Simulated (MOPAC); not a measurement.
# RM1 run of C8H16 (trans-1,4-Dimethylcyclohexane), part 2 of 2

MOPAC 23.2.5.

### Step 3. The doublet cation: a structure relaxation at RM1

Input file c8h16.mop:

```
RM1 CYCLES=300 DOUBLET DISP GNORM=0.05 CHARGE=1 AUX(PRECISION=6) T=10M THREADS=1
job C8H16

C      2.298353 1     0.997507 1    -1.467789 1
C      0.923540 1     0.505716 1    -1.030034 1
C      1.018124 1    -0.925483 1    -0.501961 1
C     -0.353037 1    -1.418365 1    -0.055533 1
C     -0.918601 1    -0.506365 1     1.032846 1
C     -2.293620 1    -0.998208 1     1.469943 1
C     -1.013010 1     0.924807 1     0.504724 1
C      0.358190 1     1.417746 1     0.058403 1
H      2.261751 1     2.021771 1    -1.866024 1
H      2.727449 1     0.368065 1    -2.260703 1
H      3.025877 1     1.005644 1    -0.643378 1
H      0.237410 1     0.524466 1    -1.916432 1
H      1.745473 1    -0.987860 1     0.334947 1
H      1.433323 1    -1.599342 1    -1.280893 1
H     -1.047031 1    -1.473953 1    -0.920710 1
H     -0.284159 1    -2.464017 1     0.312076 1
H     -0.232736 1    -0.525203 1     1.919488 1
H     -2.257381 1    -2.023006 1     1.866875 1
H     -3.020983 1    -1.005292 1     0.645431 1
H     -2.722878 1    -0.369529 1     2.263404 1
H     -1.740109 1     0.987117 1    -0.332356 1
H     -1.428562 1     1.598687 1     1.283492 1
H      1.052275 1     1.473317 1     0.923575 1
H      0.289350 1     2.463314 1    -0.309372 1
```

On the command line:

```sh
$ mopac c8h16.mop
```

c8h16.out:

```text
MOPAC v23.2.5
RM1 CALCULATION RESULTS

 *  RM1        - The RM1 Hamiltonian to be used
 *  DOUBLET    - SPIN STATE DEFINED AS A DOUBLET
 *
 *
 *
 *                 CHARGE ON SYSTEM = +1
 *
 *
 *
 *  THREADS=1  - MULTI-THREADING NOT USED
 *  CYCLES=    - DO A MAXIMUM OF 300 STEPS
 *  GNORM      - EXIT WHEN GRADIENT NORM DROPS BELOW 0.050
 *  AUX        - OUTPUT AUXILIARY INFORMATION
 *  DISP       - PRINT DISPERSION AND HYDROGEN BOND ENERGIES
RM1 CYCLES=300 DOUBLET DISP GNORM=0.05 CHARGE=1 AUX(PRECISION=6) T=10M THREADS=1
 job C8H16

   ATOM   CHEMICAL          X               Y               Z
  NUMBER   SYMBOL      (ANGSTROMS)     (ANGSTROMS)     (ANGSTROMS)

     1       C          2.29835300  *   0.99750700  *  -1.46778900  *
     2       C          0.92354000  *   0.50571600  *  -1.03003400  *
     3       C          1.01812400  *  -0.92548300  *  -0.50196100  *
     4       C         -0.35303700  *  -1.41836500  *  -0.05553300  *
     5       C         -0.91860100  *  -0.50636500  *   1.03284600  *
     6       C         -2.29362000  *  -0.99820800  *   1.46994300  *
     7       C         -1.01301000  *   0.92480700  *   0.50472400  *
     8       C          0.35819000  *   1.41774600  *   0.05840300  *
     9       H          2.26175100  *   2.02177100  *  -1.86602400  *
    10       H          2.72744900  *   0.36806500  *  -2.26070300  *
    11       H          3.02587700  *   1.00564400  *  -0.64337800  *
    12       H          0.23741000  *   0.52446600  *  -1.91643200  *
    13       H          1.74547300  *  -0.98786000  *   0.33494700  *
    14       H          1.43332300  *  -1.59934200  *  -1.28089300  *
    15       H         -1.04703100  *  -1.47395300  *  -0.92071000  *
    16       H         -0.28415900  *  -2.46401700  *   0.31207600  *
    17       H         -0.23273600  *  -0.52520300  *   1.91948800  *
    18       H         -2.25738100  *  -2.02300600  *   1.86687500  *
    19       H         -3.02098300  *  -1.00529200  *   0.64543100  *
    20       H         -2.72287800  *  -0.36952900  *   2.26340400  *
    21       H         -1.74010900  *   0.98711700  *  -0.33235600  *
    22       H         -1.42856200  *   1.59868700  *   1.28349200  *
    23       H          1.05227500  *   1.47331700  *   0.92357500  *
    24       H          0.28935000  *   2.46331400  *  -0.30937200  *

          CARTESIAN COORDINATES

    NO.       ATOM           X           Y           Z

     1         C          2.2984      0.9975     -1.4678
     2         C          0.9235      0.5057     -1.0300
     3         C          1.0181     -0.9255     -0.5020
     4         C         -0.3530     -1.4184     -0.0555
     5         C         -0.9186     -0.5064      1.0328
     6         C         -2.2936     -0.9982      1.4699
     7         C         -1.0130      0.9248      0.5047
     8         C          0.3582      1.4177      0.0584
     9         H          2.2618      2.0218     -1.8660
    10         H          2.7274      0.3681     -2.2607
    11         H          3.0259      1.0056     -0.6434
    12         H          0.2374      0.5245     -1.9164
    13         H          1.7455     -0.9879      0.3349
    14         H          1.4333     -1.5993     -1.2809
    15         H         -1.0470     -1.4740     -0.9207
    16         H         -0.2842     -2.4640      0.3121
    17         H         -0.2327     -0.5252      1.9195
    18         H         -2.2574     -2.0230      1.8669
    19         H         -3.0210     -1.0053      0.6454
    20         H         -2.7229     -0.3695      2.2634
    21         H         -1.7401      0.9871     -0.3324
    22         H         -1.4286      1.5987      1.2835
    23         H          1.0523      1.4733      0.9236
    24         H          0.2894      2.4633     -0.3094

           Empirical Formula: C8 H16  =    24 atoms

      MOLECULAR POINT GROUP   :   C2h

 DOUBLET STATE CALCULATION

          UHF CALCULATION, NO. OF ALPHA ELECTRONS =   24
                           NO. OF BETA  ELECTRONS =   23

          Geometry optimization using EF

          DIAGONAL MATRIX USED AS START HESSIAN

 CYCLE:     1 TIME:   0.016 TIME LEFT: 10.00M  GRAD.:    56.836 HEAT:  197.6415
 CYCLE:     2 TIME:   0.016 TIME LEFT: 10.00M  GRAD.:    53.052 HEAT:  195.4878
 CYCLE:     3 TIME:   0.016 TIME LEFT: 10.00M  GRAD.:    81.946 HEAT:  193.8538
 CYCLE:     4 TIME:   0.008 TIME LEFT: 10.00M  GRAD.:    85.214 HEAT:  190.9248
 CYCLE:     5 TIME:   0.023 TIME LEFT: 10.00M  GRAD.:    59.417 HEAT:  189.1872
 CYCLE:     6 TIME:   0.008 TIME LEFT: 10.00M  GRAD.:    57.213 HEAT:  186.7304
 CYCLE:     7 TIME:   0.016 TIME LEFT: 10.00M  GRAD.:   102.465 HEAT:  185.2345
 CYCLE:     8 TIME:   0.008 TIME LEFT: 10.00M  GRAD.:    82.455 HEAT:  183.1285
 CYCLE:     9 TIME:   0.016 TIME LEFT: 10.00M  GRAD.:    55.007 HEAT:  181.4687
 CYCLE:    10 TIME:   0.008 TIME LEFT: 10.00M  GRAD.:    60.192 HEAT:  180.4987
 CYCLE:    11 TIME:   0.008 TIME LEFT: 10.00M  GRAD.:    28.855 HEAT:  179.3685
 CYCLE:    12 TIME:   0.016 TIME LEFT: 10.00M  GRAD.:    24.703 HEAT:  179.0618
 CYCLE:    13 TIME:   0.008 TIME LEFT: 10.00M  GRAD.:    26.826 HEAT:  178.8167
 CYCLE:    14 TIME:   0.000 TIME LEFT: 10.00M  GRAD.:    23.132 HEAT:  178.5407
 CYCLE:    15 TIME:   0.016 TIME LEFT: 10.00M  GRAD.:    23.454 HEAT:  178.4367
 CYCLE:    16 TIME:   0.008 TIME LEFT: 10.00M  GRAD.:    23.920 HEAT:  178.3382
 CYCLE:    17 TIME:   0.000 TIME LEFT: 10.00M  GRAD.:    23.613 HEAT:  178.2598
 CYCLE:    18 TIME:   0.008 TIME LEFT: 10.00M  GRAD.:    15.917 HEAT:  178.1319
 CYCLE:    19 TIME:   0.008 TIME LEFT: 10.00M  GRAD.:    16.606 HEAT:  178.0814
 CYCLE:    20 TIME:   0.000 TIME LEFT: 10.00M  GRAD.:    13.745 HEAT:  178.0240
 CYCLE:    21 TIME:   0.016 TIME LEFT: 10.00M  GRAD.:     8.720 HEAT:  177.9728
 CYCLE:    22 TIME:   0.008 TIME LEFT: 10.00M  GRAD.:     5.337 HEAT:  177.9470
 CYCLE:    23 TIME:   0.008 TIME LEFT: 10.00M  GRAD.:     4.951 HEAT:  177.9281
 CYCLE:    24 TIME:   0.000 TIME LEFT: 10.00M  GRAD.:     3.796 HEAT:  177.9049
 CYCLE:    25 TIME:   0.008 TIME LEFT: 10.00M  GRAD.:     3.440 HEAT:  177.8922
 CYCLE:    26 TIME:   0.008 TIME LEFT: 10.00M  GRAD.:     3.774 HEAT:  177.8868
 CYCLE:    27 TIME:   0.000 TIME LEFT: 10.00M  GRAD.:     2.322 HEAT:  177.8780
 CYCLE:    28 TIME:   0.008 TIME LEFT: 10.00M  GRAD.:     3.249 HEAT:  177.8718
 CYCLE:    29 TIME:   0.008 TIME LEFT: 10.00M  GRAD.:     2.176 HEAT:  177.8640
 CYCLE:    30 TIME:   0.008 TIME LEFT: 10.00M  GRAD.:     3.335 HEAT:  177.8610
 CYCLE:    31 TIME:   0.000 TIME LEFT: 10.00M  GRAD.:     1.661 HEAT:  177.8555
 CYCLE:    32 TIME:   0.008 TIME LEFT: 10.00M  GRAD.:     1.463 HEAT:  177.8535
 CYCLE:    33 TIME:   0.008 TIME LEFT: 10.00M  GRAD.:     1.011 HEAT:  177.8512
 CYCLE:    34 TIME:   0.008 TIME LEFT: 10.00M  GRAD.:     0.890 HEAT:  177.8494
 CYCLE:    35 TIME:   0.000 TIME LEFT: 10.00M  GRAD.:     1.023 HEAT:  177.8486
 CYCLE:    36 TIME:   0.008 TIME LEFT:  9.99M  GRAD.:     0.671 HEAT:  177.8476
 CYCLE:    37 TIME:   0.008 TIME LEFT:  9.99M  GRAD.:     0.709 HEAT:  177.8466
 CYCLE:    38 TIME:   0.008 TIME LEFT:  9.99M  GRAD.:     1.054 HEAT:  177.8463
 CYCLE:    39 TIME:   0.000 TIME LEFT:  9.99M  GRAD.:     0.546 HEAT:  177.8457
 CYCLE:    40 TIME:   0.008 TIME LEFT:  9.99M  GRAD.:     0.578 HEAT:  177.8454
 CYCLE:    41 TIME:   0.008 TIME LEFT:  9.99M  GRAD.:     0.583 HEAT:  177.8451
 CYCLE:    42 TIME:   0.008 TIME LEFT:  9.99M  GRAD.:     0.329 HEAT:  177.8448
 CYCLE:    43 TIME:   0.000 TIME LEFT:  9.99M  GRAD.:     0.466 HEAT:  177.8445
 CYCLE:    44 TIME:   0.008 TIME LEFT:  9.99M  GRAD.:     0.355 HEAT:  177.8443
 CYCLE:    45 TIME:   0.008 TIME LEFT:  9.99M  GRAD.:     0.278 HEAT:  177.8440
 CYCLE:    46 TIME:   0.000 TIME LEFT:  9.99M  GRAD.:     0.252 HEAT:  177.8439
 CYCLE:    47 TIME:   0.008 TIME LEFT:  9.99M  GRAD.:     0.300 HEAT:  177.8436
 CYCLE:    48 TIME:   0.008 TIME LEFT:  9.99M  GRAD.:     0.169 HEAT:  177.8436
 CYCLE:    49 TIME:   0.000 TIME LEFT:  9.99M  GRAD.:     0.345 HEAT:  177.8434
 CYCLE:    50 TIME:   0.008 TIME LEFT:  9.99M  GRAD.:     0.211 HEAT:  177.8433
 CYCLE:    51 TIME:   0.008 TIME LEFT:  9.99M  GRAD.:     0.341 HEAT:  177.8431
 CYCLE:    52 TIME:   0.000 TIME LEFT:  9.99M  GRAD.:     0.185 HEAT:  177.8431
 CYCLE:    53 TIME:   0.008 TIME LEFT:  9.99M  GRAD.:     0.163 HEAT:  177.8430
 CYCLE:    54 TIME:   0.008 TIME LEFT:  9.99M  GRAD.:     0.169 HEAT:  177.8428
 CYCLE:    55 TIME:   0.008 TIME LEFT:  9.99M  GRAD.:     0.176 HEAT:  177.8427
 CYCLE:    56 TIME:   0.000 TIME LEFT:  9.99M  GRAD.:     0.098 HEAT:  177.8426
 CYCLE:    57 TIME:   0.016 TIME LEFT:  9.99M  GRAD.:     4.367 HEAT:  177.8524
 CYCLE:    58 TIME:   0.016 TIME LEFT:  9.99M  GRAD.:     0.263 HEAT:  177.8426
 CYCLE:    59 TIME:   0.000 TIME LEFT:  9.99M  GRAD.:     0.670 HEAT:  177.8425
 CYCLE:    60 TIME:   0.008 TIME LEFT:  9.99M  GRAD.:     0.444 HEAT:  177.8424
 CYCLE:    61 TIME:   0.008 TIME LEFT:  9.99M  GRAD.:     0.142 HEAT:  177.8422
 CYCLE:    62 TIME:   0.008 TIME LEFT:  9.99M  GRAD.:     0.058 HEAT:  177.8422
 CYCLE:    63 TIME:   0.000 TIME LEFT:  9.99M  GRAD.:     0.062 HEAT:  177.8421
 CYCLE:    64 TIME:   0.008 TIME LEFT:  9.99M  GRAD.:     0.040 HEAT:  177.8421

     GRADIENT =  0.03962 IS LESS THAN CUTOFF =  0.05000

 -------------------------------------------------------------------------------
 RM1 CYCLES=300 DOUBLET DISP GNORM=0.05 CHARGE=1 AUX(PRECISION=6) T=10M THREADS=1
 job C8H16

     GEOMETRY OPTIMISED USING EIGENVECTOR FOLLOWING (EF).
     SCF FIELD WAS ACHIEVED

                              RM1 CALCULATION

          FINAL HEAT OF FORMATION =        177.84208 KCAL/MOL =     744.09125 KJ/MOL

          TOTAL ENERGY            =     -28180.71038 KCAL/MOL = ELECTRONIC ENERGY + CORE-CORE REPULSION
          ENERGY OF ATOMS         =      28358.55245 KCAL/MOL
                              SUM =        177.84208 KCAL/MOL
          DISPERSION ENERGY       =          0.00000 KCAL/MOL
                              SUM =        177.84208 KCAL/MOL = FINAL HEAT OF FORMATION

          TOTAL ENERGY            =      -1222.03126 EV
          ELECTRONIC ENERGY       =      -6717.51439 EV
          CORE-CORE REPULSION     =       5495.48313 EV
          COSMO AREA              =        170.41 SQUARE ANGSTROMS
          COSMO VOLUME            =        176.18 CUBIC ANGSTROMS

          GRADIENT NORM           =          0.03962          =       0.00809 PER ATOM
          IONIZATION POTENTIAL    =         14.646668 EV
          ALPHA SOMO LUMO (EV)    =        -14.647 -5.420
          BETA  SOMO LUMO (EV)    =        -15.352 -7.189
          NO. OF ALPHA ELECTRONS  =         24
          NO. OF BETA  ELECTRONS  =         23
          MOLECULAR WEIGHT        =        112.2144         POINT GROUP:  C1

          MOLECULAR DIMENSIONS (Angstroms)

            Atom       Atom       Distance
            H    18    H     9     7.26367
            H    22    H    14     4.80868
            H    11    H    21     2.90647

          SCF CALCULATIONS        =         75

          WALL-CLOCK TIME         =      0.492 SECONDS
          COMPUTATION TIME        =      0.482 SECONDS

   ATOM   CHEMICAL          X               Y               Z
  NUMBER   SYMBOL      (ANGSTROMS)     (ANGSTROMS)     (ANGSTROMS)

     1       C          2.29719964  *   0.99658518  *  -1.46880757  *
     2       C          0.91870834  *   0.51413679  *  -1.03282969  *
     3       C          1.01623211  *  -0.91069701  *  -0.48530549  *
     4       C         -0.35538695  *  -1.43500093  *  -0.07714296  *
     5       C         -0.89984546  *  -0.76292727  *   1.11862054  *
     6       C         -2.29918321  *  -1.02033575  *   1.49677948  *
     7       C         -1.02359036  *   1.15529923  *   0.40595855  *
     8       C          0.36973006  *   1.43929008  *   0.05619011  *
     9       H          2.26723145  *   2.01279554  *  -1.88939886  *
    10       H          2.72673640  *   0.35398232  *  -2.25234438  *
    11       H          3.02436665  *   1.01493734  *  -0.64379984  *
    12       H          0.23384183  *   0.53188163  *  -1.92056973  *
    13       H          1.73448370  *  -0.96946640  *   0.36071487  *
    14       H          1.45468547  *  -1.58111225  *  -1.25781722  *
    15       H         -1.06289831  *  -1.43327771  *  -0.93853643  *
    16       H         -0.28688237  *  -2.52722982  *   0.17831883  *
    17       H         -0.19788483  *  -0.49030561  *   1.93094979  *
    18       H         -2.37059087  *  -2.01548169  *   1.98673634  *
    19       H         -3.00961144  *  -1.05950842  *   0.65423921  *
    20       H         -2.70739551  *  -0.31360327  *   2.23913111  *
    21       H         -1.75241872  *   0.94652998  *  -0.38450518  *
    22       H         -1.45379373  *   1.61480923  *   1.30256402  *
    23       H          1.04436160  *   1.47350287  *   0.94257598  *
    24       H          0.38128767  *   2.50823509  *  -0.29872518  *

                             CARTESIAN COORDINATES

   1    C        2.297199641     0.996585184    -1.468807565
   2    C        0.918708337     0.514136787    -1.032829688
   3    C        1.016232113    -0.910697012    -0.485305488
   4    C       -0.355386949    -1.435000926    -0.077142962
   5    C       -0.899845460    -0.762927275     1.118620538
   6    C       -2.299183210    -1.020335750     1.496779478
   7    C       -1.023590361     1.155299232     0.405958550
   8    C        0.369730059     1.439290083     0.056190111
   9    H        2.267231451     2.012795537    -1.889398860
  10    H        2.726736401     0.353982323    -2.252344384
  11    H        3.024366652     1.014937336    -0.643799836
  12    H        0.233841828     0.531881628    -1.920569735
  13    H        1.734483703    -0.969466396     0.360714868
  14    H        1.454685471    -1.581112252    -1.257817219
  15    H       -1.062898307    -1.433277706    -0.938536432
  16    H       -0.286882371    -2.527229825     0.178318834
  17    H       -0.197884827    -0.490305607     1.930949793
  18    H       -2.370590869    -2.015481688     1.986736340
  19    H       -3.009611443    -1.059508422     0.654239213
  20    H       -2.707395508    -0.313603274     2.239131108
  21    H       -1.752418722     0.946529981    -0.384505184
  22    H       -1.453793730     1.614809231     1.302564022
  23    H        1.044361602     1.473502872     0.942575978
  24    H        0.381287669     2.508235091    -0.298725175

           Empirical Formula: C8 H16  =    24 atoms

      MOLECULAR POINT GROUP   :   C1

          ALPHA EIGENVALUES
 -42.02373 -37.70195 -35.30452 -32.86831 -28.53620 -27.40159 -25.75034 -24.58380
 -20.55739 -20.19641 -20.02402 -19.78022 -19.41172 -18.78009 -18.06586 -17.85071
 -17.47078 -16.93408 -16.81856 -16.18583 -16.15231 -15.72595 -15.37084 -14.64667
  -5.42019  -1.35818  -1.28606  -1.08586  -0.98299  -0.91548  -0.67114  -0.54125
  -0.43791  -0.36754  -0.19231  -0.12051  -0.00531   0.27111   0.37598   0.47284
   0.57620   0.66714   0.91726   1.06291   1.24988   1.49381   1.52168   2.26432

           BETA EIGENVALUES
 -41.86026 -37.57357 -35.09185 -32.79236 -28.45010 -27.10074 -25.46537 -24.52058
 -20.38289 -20.10853 -19.85255 -19.61214 -19.21827 -18.57001 -17.81368 -17.76793
 -17.37757 -16.80517 -16.58114 -16.16620 -16.10855 -15.59029 -15.35183  -7.18904
  -3.92280  -1.23399  -1.09960  -0.98401  -0.82132  -0.72326  -0.55566  -0.40047
  -0.34194  -0.26085  -0.15432  -0.06434   0.04622   0.31799   0.41646   0.49419
   0.60115   0.69503   0.92667   1.07194   1.25345   1.49569   1.52334   2.26440

              NET ATOMIC CHARGES AND DIPOLE CONTRIBUTIONS

  ATOM NO.   TYPE          CHARGE      No. of ELECS.   s-Pop       p-Pop
    1          C          -0.206644        4.2066     1.15936     3.04729
    2          C          -0.037259        4.0373     1.17797     2.85929
    3          C          -0.138042        4.1380     1.17446     2.96359
    4          C          -0.217670        4.2177     1.17675     3.04092
    5          C           0.153252        3.8467     1.25563     2.59112
    6          C          -0.304849        4.3048     1.16296     3.14189
    7          C           0.028382        3.9716     1.25586     2.71575
    8          C          -0.216156        4.2162     1.17731     3.03885
    9          H           0.084459        0.9155     0.91554
   10          H           0.092292        0.9077     0.90771
   11          H           0.080586        0.9194     0.91941
   12          H           0.090066        0.9099     0.90993
   13          H           0.092782        0.9072     0.90722
   14          H           0.112112        0.8879     0.88789
   15          H           0.132683        0.8673     0.86732
   16          H           0.157162        0.8428     0.84284
   17          H           0.136128        0.8639     0.86387
   18          H           0.161334        0.8387     0.83867
   19          H           0.131142        0.8689     0.86886
   20          H           0.131023        0.8690     0.86898
   21          H           0.124179        0.8758     0.87582
   22          H           0.119394        0.8806     0.88061
   23          H           0.129440        0.8706     0.87056
   24          H           0.164203        0.8358     0.83580
 DIPOLE           X         Y         Z       TOTAL
 POINT-CHG.    -3.012    -0.243     2.333     3.817
 HYBRID        -0.325     0.032     0.271     0.424
 SUM           -3.337    -0.211     2.604     4.238

          ATOMIC ORBITAL ELECTRON POPULATIONS

     Atom    s        px        py        pz
    1  C   1.15936   0.94663   1.05138   1.04928
    2  C   1.17797   1.00071   0.90944   0.94914
    3  C   1.17446   0.92765   0.97872   1.05723
    4  C   1.17675   1.03036   1.02422   0.98634
    5  C   1.25563   0.98170   0.66079   0.94863
    6  C   1.16296   0.95452   1.09577   1.09159
    7  C   1.25586   1.00429   0.70833   1.00313
    8  C   1.17731   0.94270   1.03780   1.05835
    9  H   0.91554
   10  H   0.90771
   11  H   0.91941
   12  H   0.90993
   13  H   0.90722
   14  H   0.88789
   15  H   0.86732
   16  H   0.84284
   17  H   0.86387
   18  H   0.83867
   19  H   0.86886
   20  H   0.86898
   21  H   0.87582
   22  H   0.88061
   23  H   0.87056
   24  H   0.83580

                    (SZ)    =    0.500000
                    (S**2)  =    0.755779

          ATOMIC ORBITAL SPIN POPULATIONS

    Atom   Total    s     px     py     pz
         Atomic
    1  C -0.0009 -0.000 -0.001 -0.000 -0.000
    2  C  0.0102  0.000  0.001  0.007  0.002
    3  C  0.0054 -0.000  0.001  0.004 -0.000
    4  C -0.0096 -0.003 -0.001  0.007 -0.013
    5  C  0.3520  0.009  0.020  0.263  0.060
    6  C -0.0119 -0.002 -0.011  0.003 -0.002
    7  C  0.5010  0.018  0.023  0.386  0.074
    8  C -0.0159 -0.004 -0.017  0.006 -0.001
    9  H  0.0001  0.000
   10  H  0.0000  0.000
   11  H  0.0001  0.000
   12  H -0.0007 -0.001
   13  H -0.0005 -0.001
   14  H  0.0004  0.000
   15  H  0.0114  0.011
   16  H  0.0510  0.051
   17  H  0.0004  0.000
   18  H  0.0407  0.041
   19  H  0.0062  0.006
   20  H  0.0058  0.006
   21  H -0.0105 -0.010
   22  H -0.0121 -0.012
   23  H  0.0118  0.012
   24  H  0.0657  0.066

 *                    *
 * JOB ENDED NORMALLY *
 *                    *

 TOTAL JOB TIME:             0.50 SECONDS

 == MOPAC DONE ==
```

Wall time 0.53 s (1 thread of Arm Neoverse V1, shared host).

The path in brief:

| step | energy from the first frame kept (eV) | largest force (eV/Å) |
| --- | --- | --- |
| 0 | 0.0000 | 0.8441 |
| 3 | -0.2913 | 1.6357 |
| 6 | -0.5380 | 2.1833 |
| 9 | -0.7434 | 1.0738 |
| 12 | -0.8163 | 0.5247 |
| 15 | -0.8371 | 0.5871 |
| 18 | -0.8482 | 0.3084 |
| 21 | -0.8540 | 0.1102 |
| 24 | -0.8564 | 0.0536 |
| 27 | -0.8573 | 0.0547 |
| 30 | -0.8580 | 0.0305 |
| 33 | -0.8583 | 0.0164 |
| 36 | -0.8584 | 0.0121 |
| 39 | -0.8584 | 0.0121 |
| 42 | -0.8585 | 0.0088 |
| 45 | -0.8585 | 0.0038 |
| 48 | -0.8585 | 0.0054 |
| 51 | -0.8585 | 0.0033 |
| 54 | -0.8586 | 0.0041 |
| 57 | -0.8586 | 0.0050 |
| 60 | -0.8586 | 0.0028 |
| 63 | -0.8586 | 0.0006 |

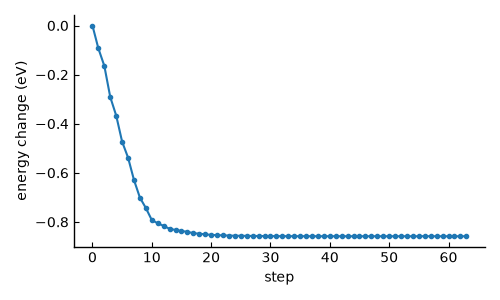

Energy along the run.

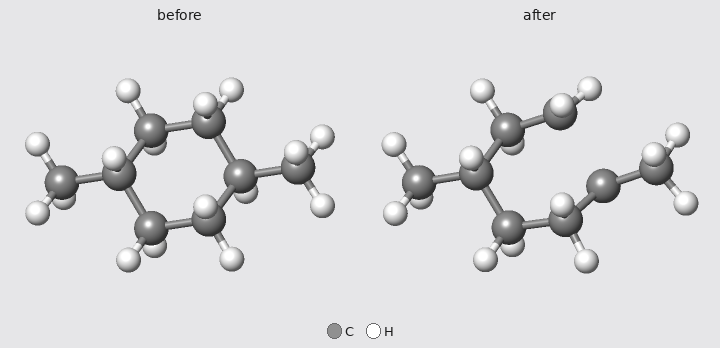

Before and after, at one scale.

After the run. Some bond lengths: C1–C2 1.524 Å, C2–C3 1.530 Å, C3–C4 1.524 Å, C4–C5 1.476 Å, C5–C6 1.472 Å, C2–C8 1.531 Å, C7–C8 1.464 Å, C1–H9 1.100 Å, C1–H10 1.101 Å, C1–H11 1.100 Å, C2–H12 1.121 Å, C3–H13 1.111 Å, C3–H14 1.113 Å, C4–H15 1.115 Å, C4–H16 1.124 Å, C5–H17 1.108 Å. Some angles: C1–C2–C3 109.9°, C1–C2–C8 109.7°, C3–C2–C8 109.3°, C2–C3–C4 111.0°, C3–C4–C5 113.1°, C4–C5–C6 118.6°, C2–C8–C7 113.2°, C1–C2–H12 108.7°, C3–C2–H12 109.7°, C8–C2–H12 109.5°. A long bond or contact: C5–C7 2.050 Å.

### Step 4. Results

This closing draws on all 2 parts.

At RM1:

| quantity | value |
| --- | --- |
| run 1, RM1: total energy at the end | -45.26268 Eh |
| run 1, RM1: dipole moment | 0.00 D |
| run 1, RM1: HOMO energy | -10.71 eV |
| run 1, RM1: LUMO energy | 3.83 eV |
| run 1, RM1: HOMO–LUMO gap | 14.54 eV |
| run 1, RM1: heat of formation | -44.2 kcal/mol |
| doublet cation: total energy at the end | -44.90882 Eh |
| doublet cation: HOMO energy (over α and β) | -14.65 eV |
| doublet cation: LUMO energy (over α and β) | -7.19 eV |
| doublet cation: heat of formation | 177.8 kcal/mol |
| doublet cation: ⟨S²⟩ | 0.756 |
| adiabatic ionisation energy (to the doublet cation, no zero-point term) | 9.629 eV |

**Reading.** The adiabatic ionisation energy (to the doublet cation, no zero-point term) is 9.63 eV (222 kcal/mol). The second species lost a bond as it relaxed, so this leads to another structure. The optimisation (run 1, RM1) took 56 steps and changed the energy by -0.203 eV. Mulliken charges (run 1, RM1) run from -0.29 on C6 to +0.11 on H17. The measured heat of formation at 298 K is -44.1 kcal/mol (CRC Handbook of Chemistry and Physics); the method is off by -0.1 kcal/mol. The optimisation (doublet cation) took 63 steps and changed the energy by -0.859 eV.
